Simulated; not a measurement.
**H2SO (triplet): B2PLYP, PBE-QIDH, RPA-PBE over a scan of the distance O1–H3 along a hydrogen transfer, cc-pVDZ**

How well do these functionals follow the top wave-function level for H2SO (triplet) over a scan of the distance O1–H3 along a hydrogen transfer?

Method: cc-pVDZ, all electrons in the functionals, frozen cores in the correlation of double hybrids and RPA; program: unnamed code, Gaussian basis.

To be run: B2PLYP, PBE-QIDH, RPA-PBE, at 0.892 Å; 0.960 Å; 1.006 Å; 1.052 Å; 1.098 Å; 1.144 Å; 1.190 Å; 1.236 Å; 1.282 Å.

11 further runs of the same task are left out: 11 that didn't finish.

## (1) The system

The geometry derives from fragments relaxed apart (PBE0/def2-TZVP) and kept rigid, so it is no stationary point. A hydrogen atom is moved between rigid fragments.

4 atoms, charge 0, spin multiplicity 3.

Atoms are counted from 1 here; the program's logs count them from 0.

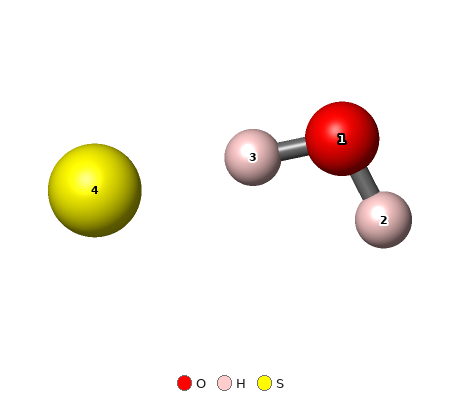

The geometry (oxygen red, hydrogen pink, sulfur yellow); atoms are numbered from 1 in the order of the file.

No dispersion term is added.

The geometry shown and the zero of energy belong to the point 0.960 Å. The yardstick, UCCSDT(Q), and other wave-function levels (R restricted, U unrestricted, valence and pair active spaces) come from earlier runs.

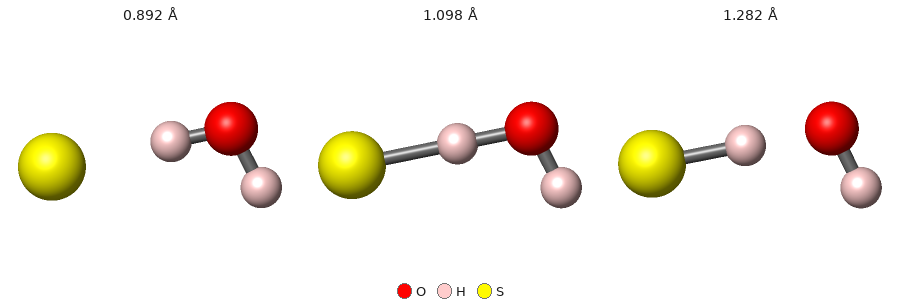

Three points of the scan; sticks are drawn by distance.

## (2) B2PLYP, 0.892 Å

Contents of in.yaml:

```yaml
crystal:
  periodic: [false, false, false]
  atoms:
    - {symbol: O, position_ang: [-0.826173, -0.231644, 0.000000]}
    - {symbol: H, position_ang: [-1.075482, 0.694932, 0.000000]}
    - {symbol: H, position_ang: [0.065827, -0.231644, 0.000000]}
    - {symbol: S, position_ang: [1.835827, -0.231644, 0.000000]}
basis:
  gaussian: {orbitals: cc-pVDZ}
magnetization: {spin_polarized: true, initial_magnetization: 2}
hamiltonian: {xc: {name: B2PLYP}}
correlation: {electrons: outside_noble_gas}
```

Run with:

```sh
$ dft run in.yaml --threads 1 --pin off --events-out ev --progress --plain --max-ram 2393MiB
```

The log of the run, cut to the lines that bear on the results:

```text
Functional definition: B2PLYP
  name "B2PLYP"
  cite "Grimme, J. Chem. Phys. 124, 034108 (2006) doi:10.1063/1.2148954"
  cite "Becke, Phys. Rev. A 38, 3098 (1988) doi:10.1103/PhysRevA.38.3098"
  cite "Lee, Yang & Parr, Phys. Rev. B 37, 785 (1988) doi:10.1103/PhysRevB.37.785"
[...]
407 factors; integrals over basis functions are off by at most 1.5e-3 eV
[...]
mean field -12903.85762533 eV, -474.2080211819 hartree, gradient 7.0e-8 eV, S^2 2.005015; 4 other end points of the search recorded, 0 dependent functions left out
6 core orbitals not correlated: weight in the atoms' cores, before any rotation towards them, 1.000 or more for the frozen orbitals, at most 0.000 for the correlated occupied ones
reference -12903.85772797 eV, -474.2080249540 hartree; 8, 6 occupied and 28, 30 virtual orbitals, 407 factors
second order -9.60997112 eV of doubles, -0.00000000 eV of singles
Total energy: -12906.45242017 eV, -474.3033781336 hartree
```

Run time: 4.9 s. Hardware: 1 thread of Arm Neoverse V2, shared host.

From the report: ⟨S²⟩ of the determinant 2.005 (pure triplet: 2.00).

## (3) B2PLYP, 0.960 Å

Contents of in.yaml:

```yaml
crystal:
  periodic: [false, false, false]
  atoms:
    - {symbol: O, position_ang: [-0.843055, -0.231644, 0.000000]}
    - {symbol: H, position_ang: [-1.092364, 0.694932, 0.000000]}
    - {symbol: H, position_ang: [0.116474, -0.231644, 0.000000]}
    - {symbol: S, position_ang: [1.818945, -0.231644, 0.000000]}
basis:
  gaussian: {orbitals: cc-pVDZ}
magnetization: {spin_polarized: true, initial_magnetization: 2}
hamiltonian: {xc: {name: B2PLYP}}
correlation: {electrons: outside_noble_gas}
```

Same command.

The log of the run, cut to the lines that bear on the results:

```text
Functional definition: B2PLYP
  name "B2PLYP"
  cite "Grimme, J. Chem. Phys. 124, 034108 (2006) doi:10.1063/1.2148954"
  cite "Becke, Phys. Rev. A 38, 3098 (1988) doi:10.1103/PhysRevA.38.3098"
  cite "Lee, Yang & Parr, Phys. Rev. B 37, 785 (1988) doi:10.1103/PhysRevB.37.785"
[...]
409 factors; integrals over basis functions are off by at most 1.4e-3 eV
[...]
mean field -12903.94204458 eV, -474.2111235323 hartree, gradient 1.2e-6 eV, S^2 2.006622; 6 other end points of the search recorded, 0 dependent functions left out
6 core orbitals not correlated: weight in the atoms' cores, before any rotation towards them, 1.000 or more for the frozen orbitals, at most 0.000 for the correlated occupied ones
reference -12903.94214721 eV, -474.2111273038 hartree; 8, 6 occupied and 28, 30 virtual orbitals, 409 factors
second order -9.78307904 eV of doubles, -0.00000000 eV of singles
Total energy: -12906.58357855 eV, -474.3081981151 hartree
```

Wall time 4.6 s (1 thread of Arm Neoverse V2, shared host).

From the report: ⟨S²⟩ of the determinant 2.007 (pure triplet: 2.00).

## (4) B2PLYP, 1.006 Å

Contents of in.yaml:

```yaml
crystal:
  periodic: [false, false, false]
  atoms:
    - {symbol: O, position_ang: [-0.854673, -0.231644, 0.000000]}
    - {symbol: H, position_ang: [-1.103982, 0.694932, 0.000000]}
    - {symbol: H, position_ang: [0.151327, -0.231644, 0.000000]}
    - {symbol: S, position_ang: [1.807327, -0.231644, 0.000000]}
basis:
  gaussian: {orbitals: cc-pVDZ}
magnetization: {spin_polarized: true, initial_magnetization: 2}
hamiltonian: {xc: {name: B2PLYP}}
correlation: {electrons: outside_noble_gas}
```

Launched as before.

The log of the run, cut to the lines that bear on the results:

```text
Functional definition: B2PLYP
  name "B2PLYP"
  cite "Grimme, J. Chem. Phys. 124, 034108 (2006) doi:10.1063/1.2148954"
  cite "Becke, Phys. Rev. A 38, 3098 (1988) doi:10.1103/PhysRevA.38.3098"
  cite "Lee, Yang & Parr, Phys. Rev. B 37, 785 (1988) doi:10.1103/PhysRevB.37.785"
[...]
409 factors; integrals over basis functions are off by at most 1.4e-3 eV
[...]
mean field -12903.86747014 eV, -474.2083829721 hartree, gradient 5.9e-6 eV, S^2 2.008637; 6 other end points of the search recorded, 0 dependent functions left out
6 core orbitals not correlated: weight in the atoms' cores, before any rotation towards them, 1.000 or more for the frozen orbitals, at most 0.000 for the correlated occupied ones
reference -12903.86757282 eV, -474.2083867455 hartree; 8, 6 occupied and 28, 30 virtual orbitals, 409 factors
second order -9.89766518 eV of doubles, -0.00000000 eV of singles
Total energy: -12906.53994241 eV, -474.3065945168 hartree
```

Wall time 5 s (1 thread of Arm Neoverse V2, shared host).

From the report: ⟨S²⟩ of the determinant 2.009 (pure triplet: 2.00).

From 0.960 Å: +4.2 kJ/mol.

## (5) B2PLYP, 1.052 Å

Contents of in.yaml:

```yaml
crystal:
  periodic: [false, false, false]
  atoms:
    - {symbol: O, position_ang: [-0.866173, -0.231644, 0.000000]}
    - {symbol: H, position_ang: [-1.115482, 0.694932, 0.000000]}
    - {symbol: H, position_ang: [0.185827, -0.231644, 0.000000]}
    - {symbol: S, position_ang: [1.795827, -0.231644, 0.000000]}
basis:
  gaussian: {orbitals: cc-pVDZ}
magnetization: {spin_polarized: true, initial_magnetization: 2}
hamiltonian: {xc: {name: B2PLYP}}
correlation: {electrons: outside_noble_gas}
```

Launched as before.

The log of the run, cut to the lines that bear on the results:

```text
Functional definition: B2PLYP
  name "B2PLYP"
  cite "Grimme, J. Chem. Phys. 124, 034108 (2006) doi:10.1063/1.2148954"
  cite "Becke, Phys. Rev. A 38, 3098 (1988) doi:10.1103/PhysRevA.38.3098"
  cite "Lee, Yang & Parr, Phys. Rev. B 37, 785 (1988) doi:10.1103/PhysRevB.37.785"
[...]
410 factors; integrals over basis functions are off by at most 1.6e-3 eV
[...]
mean field -12903.73496410 eV, -474.2035134648 hartree, gradient 1.8e-6 eV, S^2 2.011639; 6 other end points of the search recorded, 0 dependent functions left out
6 core orbitals not correlated: weight in the atoms' cores, before any rotation towards them, 1.000 or more for the frozen orbitals, at most 0.000 for the correlated occupied ones
reference -12903.73506681 eV, -474.2035172395 hartree; 8, 6 occupied and 28, 30 virtual orbitals, 410 factors
second order -9.99316956 eV of doubles, -0.00000000 eV of singles
Total energy: -12906.43322259 eV, -474.3026726355 hartree
```

Wall time 5.5 s (1 thread of Arm Neoverse V2, shared host).

From the report: ⟨S²⟩ of the determinant 2.012 (pure triplet: 2.00).

From 0.960 Å: +14.5 kJ/mol.

## (6) B2PLYP, 1.098 Å

Contents of in.yaml:

```yaml
crystal:
  periodic: [false, false, false]
  atoms:
    - {symbol: O, position_ang: [-0.877673, -0.231644, 0.000000]}
    - {symbol: H, position_ang: [-1.126982, 0.694932, 0.000000]}
    - {symbol: H, position_ang: [0.220327, -0.231644, 0.000000]}
    - {symbol: S, position_ang: [1.784327, -0.231644, 0.000000]}
basis:
  gaussian: {orbitals: cc-pVDZ}
magnetization: {spin_polarized: true, initial_magnetization: 2}
hamiltonian: {xc: {name: B2PLYP}}
correlation: {electrons: outside_noble_gas}
```

Launched as before.

The log of the run, cut to the lines that bear on the results:

```text
Functional definition: B2PLYP
  name "B2PLYP"
  cite "Grimme, J. Chem. Phys. 124, 034108 (2006) doi:10.1063/1.2148954"
  cite "Becke, Phys. Rev. A 38, 3098 (1988) doi:10.1103/PhysRevA.38.3098"
  cite "Lee, Yang & Parr, Phys. Rev. B 37, 785 (1988) doi:10.1103/PhysRevB.37.785"
[...]
410 factors; integrals over basis functions are off by at most 1.6e-3 eV
[...]
mean field -12903.57783844 eV, -474.1977392035 hartree, gradient 6.7e-6 eV, S^2 2.015539; 7 other end points of the search recorded, 0 dependent functions left out
6 core orbitals not correlated: weight in the atoms' cores, before any rotation towards them, 1.000 or more for the frozen orbitals, at most 0.000 for the correlated occupied ones
reference -12903.57794113 eV, -474.1977429772 hartree; 8, 6 occupied and 28, 30 virtual orbitals, 410 factors
second order -10.05067842 eV of doubles, -0.00000000 eV of singles
Total energy: -12906.29162430 eV, -474.2974689944 hartree
```

It took 6 s on 1 thread of Arm Neoverse V2, shared host.

From the report: ⟨S²⟩ of the determinant 2.016 (pure triplet: 2.00).

From 0.960 Å: +28.2 kJ/mol.

## (7) B2PLYP, 1.144 Å

Contents of in.yaml:

```yaml
crystal:
  periodic: [false, false, false]
  atoms:
    - {symbol: O, position_ang: [-0.889173, -0.231644, 0.000000]}
    - {symbol: H, position_ang: [-1.138482, 0.694932, 0.000000]}
    - {symbol: H, position_ang: [0.254827, -0.231644, 0.000000]}
    - {symbol: S, position_ang: [1.772827, -0.231644, 0.000000]}
basis:
  gaussian: {orbitals: cc-pVDZ}
magnetization: {spin_polarized: true, initial_magnetization: 2}
hamiltonian: {xc: {name: B2PLYP}}
correlation: {electrons: outside_noble_gas}
```

Launched as before.

The log of the run, cut to the lines that bear on the results:

```text
Functional definition: B2PLYP
  name "B2PLYP"
  cite "Grimme, J. Chem. Phys. 124, 034108 (2006) doi:10.1063/1.2148954"
  cite "Becke, Phys. Rev. A 38, 3098 (1988) doi:10.1103/PhysRevA.38.3098"
  cite "Lee, Yang & Parr, Phys. Rev. B 37, 785 (1988) doi:10.1103/PhysRevB.37.785"
[...]
411 factors; integrals over basis functions are off by at most 1.4e-3 eV
[...]
mean field -12903.42342189 eV, -474.1920644998 hartree, gradient 1.7e-6 eV, S^2 2.019451; 7 other end points of the search recorded, 0 dependent functions left out
6 core orbitals not correlated: weight in the atoms' cores, before any rotation towards them, 1.000 or more for the frozen orbitals, at most 0.000 for the correlated occupied ones
reference -12903.42352447 eV, -474.1920682699 hartree; 8, 6 occupied and 28, 30 virtual orbitals, 411 factors
second order -10.04819577 eV of doubles, -0.00000000 eV of singles
Total energy: -12906.13653733 eV, -474.2917696534 hartree
```

Wall time 5.5 s (1 thread of Arm Neoverse V2, shared host).

From the report: ⟨S²⟩ of the determinant 2.019 (pure triplet: 2.00).

From 0.960 Å: +43.1 kJ/mol.

## (8) B2PLYP, 1.190 Å

Contents of in.yaml:

```yaml
crystal:
  periodic: [false, false, false]
  atoms:
    - {symbol: O, position_ang: [-0.900673, -0.231644, 0.000000]}
    - {symbol: H, position_ang: [-1.149982, 0.694932, 0.000000]}
    - {symbol: H, position_ang: [0.289327, -0.231644, 0.000000]}
    - {symbol: S, position_ang: [1.761327, -0.231644, 0.000000]}
basis:
  gaussian: {orbitals: cc-pVDZ}
magnetization: {spin_polarized: true, initial_magnetization: 2}
hamiltonian: {xc: {name: B2PLYP}}
correlation: {electrons: outside_noble_gas}
```

Same command.

The log of the run, cut to the lines that bear on the results:

```text
Functional definition: B2PLYP
  name "B2PLYP"
  cite "Grimme, J. Chem. Phys. 124, 034108 (2006) doi:10.1063/1.2148954"
  cite "Becke, Phys. Rev. A 38, 3098 (1988) doi:10.1103/PhysRevA.38.3098"
  cite "Lee, Yang & Parr, Phys. Rev. B 37, 785 (1988) doi:10.1103/PhysRevB.37.785"
[...]
410 factors; integrals over basis functions are off by at most 1.6e-3 eV
[...]
mean field -12903.29001942 eV, -474.1871620495 hartree, gradient 2.4e-6 eV, S^2 2.021845; 8 other end points of the search recorded, 0 dependent functions left out
6 core orbitals not correlated: weight in the atoms' cores, before any rotation towards them, 1.000 or more for the frozen orbitals, at most 0.000 for the correlated occupied ones
reference -12903.29012185 eV, -474.1871658139 hartree; 8, 6 occupied and 28, 30 virtual orbitals, 410 factors
second order -9.97518242 eV of doubles, -0.00000000 eV of singles
Total energy: -12905.98342111 eV, -474.2861427359 hartree
```

Run time: 4.6 s. Hardware: 1 thread of Arm Neoverse V2, shared host.

From the report: ⟨S²⟩ of the determinant 2.022 (pure triplet: 2.00).

From 0.960 Å: +57.9 kJ/mol.

## (9) B2PLYP, 1.236 Å

Contents of in.yaml:

```yaml
crystal:
  periodic: [false, false, false]
  atoms:
    - {symbol: O, position_ang: [-0.912173, -0.231644, 0.000000]}
    - {symbol: H, position_ang: [-1.161482, 0.694932, 0.000000]}
    - {symbol: H, position_ang: [0.323827, -0.231644, 0.000000]}
    - {symbol: S, position_ang: [1.749827, -0.231644, 0.000000]}
basis:
  gaussian: {orbitals: cc-pVDZ}
magnetization: {spin_polarized: true, initial_magnetization: 2}
hamiltonian: {xc: {name: B2PLYP}}
correlation: {electrons: outside_noble_gas}
```

The command is unchanged.

The log of the run, cut to the lines that bear on the results:

```text
Functional definition: B2PLYP
  name "B2PLYP"
  cite "Grimme, J. Chem. Phys. 124, 034108 (2006) doi:10.1063/1.2148954"
  cite "Becke, Phys. Rev. A 38, 3098 (1988) doi:10.1103/PhysRevA.38.3098"
  cite "Lee, Yang & Parr, Phys. Rev. B 37, 785 (1988) doi:10.1103/PhysRevB.37.785"
[...]
410 factors; integrals over basis functions are off by at most 1.5e-3 eV
[...]
mean field -12903.18339564 eV, -474.1832436980 hartree, gradient 9.9e-8 eV, S^2 2.021712; 9 other end points of the search recorded, 0 dependent functions left out
6 core orbitals not correlated: weight in the atoms' cores, before any rotation towards them, 1.000 or more for the frozen orbitals, at most 0.000 for the correlated occupied ones
reference -12903.18349791 eV, -474.1832474564 hartree; 8, 6 occupied and 28, 30 virtual orbitals, 410 factors
second order -9.84252966 eV of doubles, -0.00000000 eV of singles
Total energy: -12905.84098092 eV, -474.2809081556 hartree
```

Run time: 6.5 s. Hardware: 1 thread of Arm Neoverse V2, shared host.

From the report: ⟨S²⟩ of the determinant 2.022 (pure triplet: 2.00).

From 0.960 Å: +71.6 kJ/mol.

## (10) B2PLYP, 1.282 Å

Contents of in.yaml:

```yaml
crystal:
  periodic: [false, false, false]
  atoms:
    - {symbol: O, position_ang: [-0.923673, -0.231644, 0.000000]}
    - {symbol: H, position_ang: [-1.172982, 0.694932, 0.000000]}
    - {symbol: H, position_ang: [0.358327, -0.231644, 0.000000]}
    - {symbol: S, position_ang: [1.738327, -0.231644, 0.000000]}
basis:
  gaussian: {orbitals: cc-pVDZ}
magnetization: {spin_polarized: true, initial_magnetization: 2}
hamiltonian: {xc: {name: B2PLYP}}
correlation: {electrons: outside_noble_gas}
```

The command is unchanged.

The log of the run, cut to the lines that bear on the results:

```text
Functional definition: B2PLYP
  name "B2PLYP"
  cite "Grimme, J. Chem. Phys. 124, 034108 (2006) doi:10.1063/1.2148954"
  cite "Becke, Phys. Rev. A 38, 3098 (1988) doi:10.1103/PhysRevA.38.3098"
  cite "Lee, Yang & Parr, Phys. Rev. B 37, 785 (1988) doi:10.1103/PhysRevB.37.785"
[...]
411 factors; integrals over basis functions are off by at most 1.4e-3 eV
[...]
mean field -12903.09604368 eV, -474.1800335726 hartree, gradient 1.2e-6 eV, S^2 2.019454; 9 other end points of the search recorded, 0 dependent functions left out
6 core orbitals not correlated: weight in the atoms' cores, before any rotation towards them, 1.000 or more for the frozen orbitals, at most 0.000 for the correlated occupied ones
reference -12903.09614581 eV, -474.1800373258 hartree; 8, 6 occupied and 28, 30 virtual orbitals, 411 factors
second order -9.67621773 eV of doubles, -0.00000000 eV of singles
Total energy: -12905.70872460 eV, -474.2760478253 hartree
```

It took 7 s on 1 thread of Arm Neoverse V2, shared host.

From the report: ⟨S²⟩ of the determinant 2.019 (pure triplet: 2.00).

From 0.960 Å: +84.4 kJ/mol.

[end of part 1 of 3]
